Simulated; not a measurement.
**Run report: AuC₃₂, single-point calculation (part 1 of 2)**

- system: AuC₃₂ (slab, 33 atoms in the cell)
- method: DFT PBE+D3(BJ), scalar-relativistic, plane waves, PAW, spin-polarised

The structure derives from a Materials Project entry. It belongs to a series of runs on one base structure; here: Au at a top C site. Figures and captions count atoms from 1; the log counts them from 0 in places.

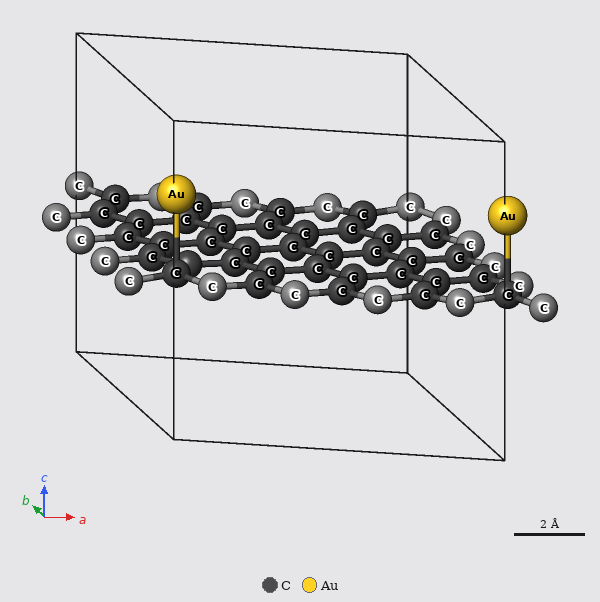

Fig. 1: The structure (ball-and-stick view of the cell of the calculation, with the vacuum cut short, seen slightly off an axis; neighbours outside the cell are drawn fainter). An atom can appear more than once, as a periodic image.

**The input**
```yaml
crystal:
  lattice:
    - [9.8632480249, 0.0, 0.0]
    - [-4.9316240125, 8.541113142, 0.0]
    - [0.0, 0.0, 20.12]
  atoms:
    - { symbol: C, position: [0.0208331261, 0.0416662522, 0.4556436723] }
    - { symbol: C, position: [0.0210311513, 0.2920406904, 0.4470481238] }
    - { symbol: C, position: [0.0207593358, 0.5416292981, 0.4453104921] }
    - { symbol: C, position: [0.0210313352, 0.7914897685, 0.447048114] }
    - { symbol: C, position: [0.2710100388, 0.0414682937, 0.4470505018] }
    - { symbol: C, position: [0.2710095391, 0.2920406904, 0.4470481238] }
    - { symbol: C, position: [0.2708655889, 0.5417311777, 0.4454294915] }
    - { symbol: C, position: [0.2708656274, 0.7916337234, 0.4454314083] }
    - { symbol: C, position: [0.5208700884, 0.0417401767, 0.4453142245] }
    - { symbol: C, position: [0.5206219193, 0.2915607383, 0.4459378865] }
    - { symbol: C, position: [0.5208699623, 0.5416292981, 0.4453104921] }
    - { symbol: C, position: [0.520768096, 0.7916337234, 0.4454314083] }
    - { symbol: C, position: [0.7704582549, 0.0414682937, 0.4470505018] }
    - { symbol: C, position: [0.770938819, 0.2915607383, 0.4459378865] }
    - { symbol: C, position: [0.7709387846, 0.5418775693, 0.4459357663] }
    - { symbol: C, position: [0.7704584332, 0.7914897685, 0.447048114] }
    - { symbol: C, position: [0.1049776401, 0.2099552801, 0.4495385135] }
    - { symbol: C, position: [0.1042623049, 0.4584861618, 0.4455557926] }
    - { symbol: C, position: [0.1042624612, 0.7082775714, 0.4455565004] }
    - { symbol: C, position: [0.1049779552, 0.9575238194, 0.4495399081] }
    - { symbol: C, position: [0.354300311, 0.2084008484, 0.4468952771] }
    - { symbol: C, position: [0.354223857, 0.4584861618, 0.4455557926] }
    - { symbol: C, position: [0.3541671394, 0.7083342788, 0.4452373056] }
    - { symbol: C, position: [0.3542239611, 0.9582391423, 0.4455592] }
    - { symbol: C, position: [0.6040906766, 0.2081813533, 0.4456908703] }
    - { symbol: C, position: [0.6040906392, 0.4584108896, 0.4456882285] }
    - { symbol: C, position: [0.6040151102, 0.7082775714, 0.4455565004] }
    - { symbol: C, position: [0.6040151812, 0.9582391423, 0.4455592] }
    - { symbol: C, position: [0.8541005375, 0.2084008485, 0.4468952771] }
    - { symbol: C, position: [0.8543202504, 0.4584108896, 0.4456882285] }
    - { symbol: C, position: [0.854100758, 0.7082015161, 0.4468930062] }
    - { symbol: C, position: [0.8525458642, 0.9575238194, 0.4495399081] }
    - { symbol: Au, position: [0.0208317785, 0.0416635569, 0.5738734887], spin: 0.16 }
basis:
  ecutwfc: 600.0
  fft_grid_basis: typed
kpoints:
  mp_grid: { grid: [9, 9, 1] }
hamiltonian:
  xc: pbe
  dispersion: d3bj
  pseudopotentials: { kind: paw }
scf:
  occupations: { method: gaussian, width: 0.05 }
output:
  forces: true
  eigenvalues: true
  populations: true
  band_densities:
    - { e_range: [-2.0, -1.0] }
    - { e_range: [-1.0, -0.5] }
    - { e_range: [-0.5, -0.25] }
    - { e_range: [-0.25, 0.0] }
    - { e_range: [0.0, 0.25] }
    - { e_range: [0.25, 0.5] }
    - { e_range: [0.5, 1.0] }
    - { e_range: [1.0, 1.5] }
  band_residual_tolerance: 1.0e-05
  write_potential: true
  elf: true
  write_density: true
  volumetric_format: npy
efield:
  axis: 3
  dipole_correction: true
  ramp_width: 0.04
magnetization:
  spin_polarized: true
checkpoint:
  read: start.run
  write: ck
  compress: false
  write_wavefunctions: false
  write_every: 100000
```

Launch command:
```bash
dft run input.yaml --threads 4 --pin off --max-ram 8847MiB --backend cpu --events-out ev --progress --plain --runs-dir out
```

**Output**
```
Warning: checkpoint.read: spin seed differs: saved 6b0c5978d01d…, current 31871edc0091…; the loaded state replaces the seed-built initial guess (but the starting_ns of a DFT+U solve that opens without the state's occupation matrices), so the run may converge into the producing seed's basin, or, where the symmetry group that follows from this deck's starting moments and starting_ns does not hold the saved magnetisation, lose that magnetisation at its first build. Where atoms have moved since the state was saved, this difference can also decide whether moments are moved with them. A self-consistent run of this deck without the state starts from its starting moments and, under a DFT+U term, its starting_ns
Engine: dft, x86_64-unknown-linux-gnu
Pseudopotentials: kind: paw
Pseudopotential: C, paw, valence charge 4, recommended cutoff 420 eV (normal), C.paw
Pseudopotential: Au, paw, valence charge 19, recommended cutoff 420 eV (normal), Au.paw
Functional definition: PBE
  parameter kappa = 0.804
  parameter beta = 0.06672455060314922
  exchange = pbe_x(kappa = kappa, mu = beta*pi^2/3)
  correlation = pbe_c(beta = beta)
Crystal: 33 atoms, lattice volume = 1694.972 Å³
Basis set: ecut = 600 eV, 56553 PW (Γ), exchange–correlation on 160×160×324 points (8 copies of the dense FFT grid, shifted against one another)
Bands: 107, of which v1, the nominal top of the filled ones, is band 74 counted from 1 (73 counted from 0)
Symmetry: 2 space group operations
k-points: 25 of 81 (time reversal used)
Non-local potential: C, projectors of the file, l = 0: 2, l = 1: 2, l = 2: 1
Non-local potential: Au, projectors of the file, l = 0: 3, l = 1: 2, l = 2: 2, l = 3: 1
PAW form: soft (Blöchl's): semilocal exchange-correlation on the pseudo side does not see the compensation charge
PAW one-centre angular grid: C, 110 points (default); XC on 64 Gauss nodes
PAW one-centre angular grid: Au, 590 points (default); XC on 64 Gauss nodes
Initial density: read from a saved state, or passed on in memory by an earlier SCF of this step, an earlier step, the calling program or the single point that the run made first
Stability of the state it starts from, as read at its close in the collinear treatment: not read, because the mixer in use, unlike msr1, does not test its closes by its own steps (another_mixer); its run was given moments
Starting moments: Σ|m| = 0.16 μB on 1 of 33 sites; this step starts from the density that it was given
Initial wavefunctions: pseudopotential atomic-orbital guess
Functional: x = pbe(κ = 0.804, μ = 0.2195149727645171), c = pbe(β = 0.06672455060314922)
iter 1 solved again at ethr=1.91e-6 eV; its pass at ethr=3.10e-3 eV (dr2=2.80e-3 eV) is discarded
SCF iter   1: F=—  HF=-21179.768789 eV  |F-HF|=—  |Δ(HF+E_count)|=         —  Δρ=2.94e-4 (↑2.94e-4 ↓2.40e-4)  dr2=1.56e-3  dr2_m=9.37e-4  M=0.993 μB ∫|m|=1.417 μB  β_m=1.20  ethr=1.91e-6  p=-0.269 e·Å  D=-2.87e-2 V/Å  ΔV_dip=0.58 eV  dr2_dipole=1.01e-4  V_vac-E_F(+/−)=4.81/4.24 eV  ⟨swp⟩=11.7  Hψ=64568  notcnv=0  defer=262
efield: sawtooth ramp at fractional position 0.9800 (handed on by an earlier solve), width 0.0400; the density the first Hamiltonian is built on has a dipole p = -0.269 e·Å; the dipole correction subtracts the counter field D = -2.87e-2 V/Å, which shifts the + side's vacuum level by +0.58 eV against the − side's; the planar-averaged density in the ramp window peaks in size at 9.2e-7 e/Å³
preconditioner: auto → Resta (q_TF=auto, 1.815 Å⁻¹)  ε∞=1.6  [insulator: Δε(μ)=0.108 eV  Ē_g=13.321 eV  σ=0.050 eV  W_gap=0.84  n_scr=172 (ndim 8)  ℏωp=10.6 eV  f_vac=0.774  D(μ)=0.42/eV (n_scr^D=0)  ε∞_Penn≈1.6  vacuum switching on, ρ_ref=1.3e-2 e/Å³]
spin=Collinear: Resta preconditioning applied to the charge; magnetization (m = ρ↑ − ρ↓) channel mixes plain (no charge-response kernel on spin).
SCF iter   2: F=—  HF=-21179.770284 eV  |F-HF|=—  |Δ(HF+E_count)|=   1.50e-3  Δρ=1.43e-4 (↑1.43e-4 ↓1.00e-4)  dr2=3.71e-4  dr2_m=1.55e-4  M=0.991 μB ∫|m|=1.340 μB  β_m=0.36  ethr=1.06e-6  p=-0.259 e·Å  D=-2.77e-2 V/Å  ΔV_dip=0.56 eV  dr2_dipole=9.92e-7  V_vac-E_F(+/−)=4.79/4.24 eV  ⟨swp⟩=2.2  Hψ=9829  notcnv=0  defer=200
density mixer auto → msr1: gapped (density of states about μ 0.19 of a free-electron gas's, 172 screened modes)
SCF iter   3: F=—  HF=-21179.770394 eV  |F-HF|=—  |Δ(HF+E_count)|=   1.10e-4  Δρ=9.04e-5 (↑9.04e-5 ↓7.18e-5)  dr2=6.92e-5  dr2_m=8.67e-5  M=0.990 μB ∫|m|=1.307 μB  β_m=0.55  ethr=2.52e-7  p=-0.258 e·Å  D=-2.76e-2 V/Å  ΔV_dip=0.55 eV  dr2_dipole=1.48e-7  V_vac-E_F(+/−)=4.79/4.24 eV  ⟨swp⟩=2.0  Hψ=7809  notcnv=0  defer=198
SCF iter   4: F=—  HF=-21179.771257 eV  |F-HF|=—  |Δ(HF+E_count)|=   8.64e-4  Δρ=4.50e-5 (↑4.26e-5 ↓4.50e-5)  dr2=5.80e-5  dr2_m=2.57e-5  M=0.988 μB ∫|m|=1.276 μB  β_m=0.58  ethr=4.71e-8  p=-0.257 e·Å  D=-2.74e-2 V/Å  ΔV_dip=0.55 eV  dr2_dipole=3.90e-6  V_vac-E_F(+/−)=4.79/4.24 eV  ⟨swp⟩=2.0  Hψ=7704  notcnv=0  defer=198
SCF iter   5: F=—  HF=-21179.771293 eV  |F-HF|=—  |Δ(HF+E_count)|=   3.59e-5  Δρ=2.64e-5 (↑2.05e-5 ↓2.64e-5)  dr2=5.46e-6  dr2_m=8.10e-6  M=0.988 μB ∫|m|=1.269 μB  β_m=0.69  ethr=3.94e-8  p=-0.260 e·Å  D=-2.77e-2 V/Å  ΔV_dip=0.56 eV  dr2_dipole=2.19e-7  V_vac-E_F(+/−)=4.79/4.24 eV  ⟨swp⟩=2.0  Hψ=7678  notcnv=0  defer=198
SCF iter   6: F=—  HF=-21179.771309 eV  |F-HF|=—  |Δ(HF+E_count)|=   1.58e-5  Δρ=1.42e-5 (↑1.42e-5 ↓6.86e-6)  dr2=3.60e-6  dr2_m=1.34e-6  M=0.988 μB ∫|m|=1.256 μB  β_m=0.65  ethr=3.71e-9  p=-0.260 e·Å  D=-2.77e-2 V/Å  ΔV_dip=0.56 eV  dr2_dipole=3.17e-8  V_vac-E_F(+/−)=4.80/4.24 eV  ⟨swp⟩=3.1  Hψ=9238  notcnv=0  defer=198
SCF iter   7: F=—  HF=-21179.771311 eV  |F-HF|=—  |Δ(HF+E_count)|=   1.83e-6  Δρ=4.14e-6 (↑3.67e-6 ↓4.14e-6)  dr2=5.68e-7  dr2_m=1.81e-7  M=0.987 μB ∫|m|=1.249 μB  β_m=0.66  ethr=2.45e-9  p=-0.259 e·Å  D=-2.77e-2 V/Å  ΔV_dip=0.56 eV  dr2_dipole=6.52e-9  V_vac-E_F(+/−)=4.80/4.24 eV  ⟨swp⟩=2.0  Hψ=7505  notcnv=0  defer=198
SCF iter   8: F=—  HF=-21179.771311 eV  |F-HF|=—  |Δ(HF+E_count)|=   2.80e-7  Δρ=2.18e-6 (↑1.31e-6 ↓2.18e-6)  dr2=1.82e-7  dr2_m=2.54e-8  M=0.987 μB ∫|m|=1.248 μB  β_m=0.60  ethr=3.87e-10  p=-0.260 e·Å  D=-2.77e-2 V/Å  ΔV_dip=0.56 eV  dr2_dipole=1.09e-9  V_vac-E_F(+/−)=4.80/4.24 eV  ⟨swp⟩=2.0  Hψ=7487  notcnv=0  defer=198
iter 9 did not close the SCF: its close was put off for a magnetic moment that had not settled (scf_convergence_deferred on its scf_iter line)
SCF iter   9: F=-21179.771311 eV  HF=-21179.771311 eV  |F-HF|=8.43e-9  |Δ(HF+E_count)|=   1.97e-8  Δρ=6.39e-7 (↑4.43e-7 ↓6.39e-7)  dr2=3.81e-9  dr2_m=3.73e-9  M=0.987 μB ∫|m|=1.247 μB  β_m=0.64  ethr=6.80e-11  p=-0.260 e·Å  D=-2.77e-2 V/Å  ΔV_dip=0.56 eV  dr2_dipole=3.27e-11  V_vac-E_F(+/−)=4.80/4.24 eV  ⟨swp⟩=52.6  Hψ=63803  notcnv=0
iter 10 did not close the SCF: its close was put off for a magnetic moment that had not settled (scf_convergence_deferred on its scf_iter line)
SCF iter  10: F=-21179.771311 eV  HF=-21179.771311 eV  |F-HF|=1.16e-10  |Δ(HF+E_count)|=   1.15e-8  Δρ=2.44e-7 (↑2.09e-7 ↓2.44e-7)  dr2=1.75e-9  dr2_m=6.21e-10  M=0.987 μB ∫|m|=1.247 μB  β_m=0.59  ethr=2.59e-12  p=-0.260 e·Å  D=-2.77e-2 V/Å  ΔV_dip=0.56 eV  dr2_dipole=1.33e-10  V_vac-E_F(+/−)=4.80/4.24 eV  ⟨swp⟩=25.3  Hψ=43763  notcnv=0
SCF iter  11: F=-21179.771311 eV  HF=-21179.771311 eV  |F-HF|=1.89e-10  |Δ(HF+E_count)|=  6.84e-10  Δρ=9.02e-8 (↑9.02e-8 ↓8.70e-8)  dr2=7.45e-11  dr2_m=1.07e-10  M=0.987 μB ∫|m|=1.247 μB  ethr=1.19e-12  p=-0.260 e·Å  D=-2.77e-2 V/Å  ΔV_dip=0.56 eV  dr2_dipole=2.32e-13  V_vac-E_F(+/−)=4.80/4.24 eV  ⟨swp⟩=17.8  Hψ=38421  notcnv=0
SCF 1 converged in 11 iterations: F = -21179.771311 eV  dr2 = 7.45e-11
  greatest PAW one-centre occupation: 1.001 electrons in one spin orbital (limit 2), on the Au atom at site 32 (counted from 0), in its partial waves of l = 0
```

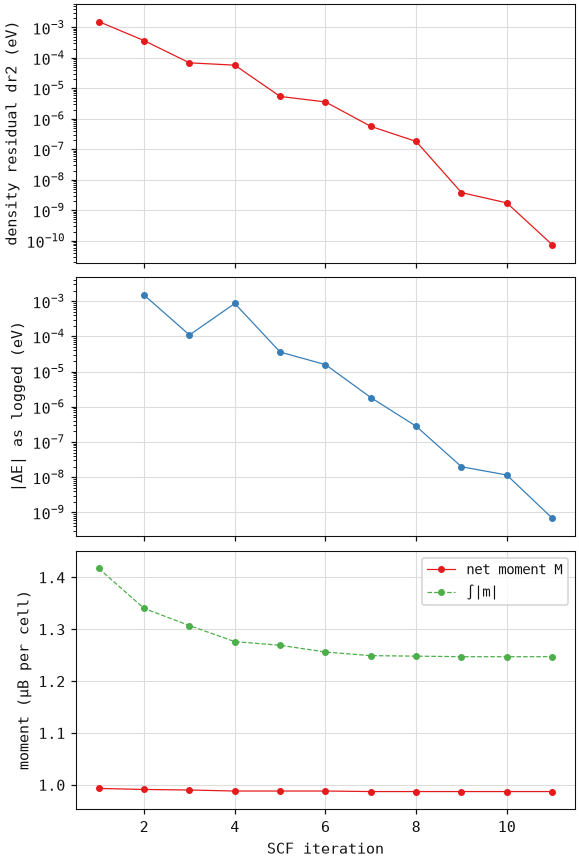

Fig. 2: Convergence of the self-consistent field: density residual dr2, size of the energy change and magnetic moment against the SCF iteration. The residual falls at every step. The net moment stays at 1.0 μB per cell.

```
WARN: The output density's exchange-correlation potential varies sharply where the density is thin. Do not read a vacuum level from v_tot or v_xc, or from such a field of the output density. On a cell that repeats whose density bears no net charge and no dipole along the vacuum's axis use v_es (v_loc + v_h of the components); under efield.dipole_correction with no amplitude use v_es + v_field, which holds any external_charges[].barrier, or the levels of the report's work_function block, which leave it out; under a non-zero efield.amplitude the vacuum is tilted and has no level; on a cell that repeats and bears such a dipole with no correction it is tilted too, and efield.dipole_correction with no amplitude gives each side of its ramp a level where efield: is served; in a cell that repeats whose density bears a net charge (total_charge, or a fill off its count) it is curved and has none; of a slab under crystal.periodic whose density bears no net charge use v_es, which has a level on each side, short of where the two are joined; of another it falls or rises all the way out and has none; of a slab beside external_charges read slab_vacuum_level instead, which it has where they leave it neutral. The grid or the basis barely resolves most such structure, and the values can differ between equally converged runs; as a rule a tighter scf.convergence.dr2_threshold does not remove it. Where the density itself ripples (under the LDA too) a higher basis.ecutwfc lessens it. The files hold the spikes' plane waves up to the density's cutoff. Files: v_tot_of_output_density and the like, and their columns of v_z.tsv (output.write_potential); v_xc_of_output_density and the like, and their columns of v_comp_z.tsv (output.write_potential_components). Measured: with its Gaussian average of σ = 0.25 Å subtracted twice, the exchange-correlation potential is over 0.1 eV at 535 of the grid points where the equally averaged density (valence and model cores) is under 1e-3 e/Å³, and 0.327 eV at the most among them, at an averaged density of 8.4e-4 e/Å³. The input density's (outcome.potential() and, of a run that writes arrays, v_tot and v_xc) is over 0.1 eV, so measured, at 443 points of its own thin density, 0.326 eV at the most. See output.write_potential in the manual, Limitations
SCF converged after 11 iterations
the last check of whether an eigenvalue changes by more than its tolerance under the output density was not made (no_room)
Magnetization: 0.9871 μB (73.9936 up, 73.0064 down)
Absolute magnetization: 1.2480 μB (∫|ρ↑−ρ↓|, with the PAW one-centre terms)
Spin contamination: 0.0095 ħ² per cell (⟨S²⟩ above its minimum at these occupations)
Per-site moments (μB) at R_I (Å): [(0.0067640123758824795, 0.5950785859719424), (-0.004563302788397409, 0.5853791241212744), (-0.003220379844528959, 0.5864446627906249), (-0.004562822429104142, 0.5853503589191835), (-0.004562681338614247, 0.5853788862150232), (-0.004563302788397403, 0.5853791241212744), (-0.003703803234492626, 0.5869797409031192), (-0.003703824060032804, 0.5869867416356849), (-0.0032196666655264837, 0.5864154116223358), (-0.003638444121498612, 0.5860762272381866), (-0.0032203798445289496, 0.5864446627906246), (-0.003703824060032804, 0.5869867416356845), (-0.004562681338614239, 0.5853788862150233), (-0.0036384441214986, 0.5860762272381863), (-0.0036382941667071583, 0.5860479067904885), (-0.004562822429104151, 0.5853503589191837), (0.019599855031404545, 0.5853791241212744), (0.004141040964706833, 0.5865529935644742), (0.004141928470214487, 0.5865818669051261), (0.019593035758700042, 0.5853503589191835), (0.008171366647730638, 0.5860762272381866), (0.004141040964706842, 0.5865529935644742), (0.006534283557315337, 0.5869797409031192), (0.004141993418282837, 0.5865809284769626), (0.007896021492913978, 0.5864154116223358), (0.007899950946591848, 0.5864446627906246), (0.004141928470214514, 0.5865818669051266), (0.004141993418282839, 0.5865809284769621), (0.008171366647730665, 0.5860762272381863), (0.007899950946591842, 0.5864446627906249), (0.008171126124178267, 0.5860479067904885), (0.019593035758700066, 0.5853503589191837), (0.1614199551742688, 0.9812483612577488)]
Free energy (F): -21179.771311 eV
Harris-Foulkes:  -21179.771311 eV  (|F-HF|=1.89e-10)
Internal energy: -21179.770454 eV  (E = F + TS)
E sigma→0 (E₀):  -21179.770882 eV
Entropy (-TS):   -0.000858 eV (-0.026 meV/atom)
Fermi energy:    -2.357406 eV
Dipole field:    D = -0.027705 V/Å  (p = -0.259513 e·Å, saw-weighted, corrected)
Work function:   Φ+ = 4.7953 eV   Φ− = 4.2378 eV
Levels:          The Fermi level and band energies are counted from a zero that moves with the ramp; work functions are not
--- Per-component energies (eV) ---
  E_band       = -2084.793500
  E_kinetic    = 3512.668403
  E_local      = -64978.937808  (includes V_loc(G=0)·N_el)
  E_nonlocal   = 949.957820
  E_hartree    = 30594.550883
  E_xc         = -1760.533799
  E_vxc        = -2171.834699  (∫ρ·V_xc dr)
  E_paw        = -12887.605735  (= ΣΔE_a)
  E_vpaw       = -582.732565  (= ΣTr[D̂ρ^β])
  E_aug_tail   = 0.000389  (compensation charges beyond the density's cutoff)
  E_efield     = 0.003595  (sawtooth field / dipole correction)
  E_vefield    = -3.016673  (∫n·V_field dr)
  E_ewald      = 23393.236503
  E_disp       = -3.110704  (pairwise vdW)
  E_smearing   = -0.000858  (= −TS)
  E_closure    = 0.000000  (closes the sum)
  Σ components = -21179.771311   (vs F -21179.771311, Δ=0.00e0)
```

Timing: the run behind this (33 atoms in its input) took 11 min of wall time on 4 threads of Intel Xeon 6975P-C (Granite Rapids), with a peak memory of 8 GiB. The host was shared, so the time is rough. The program was a development build.
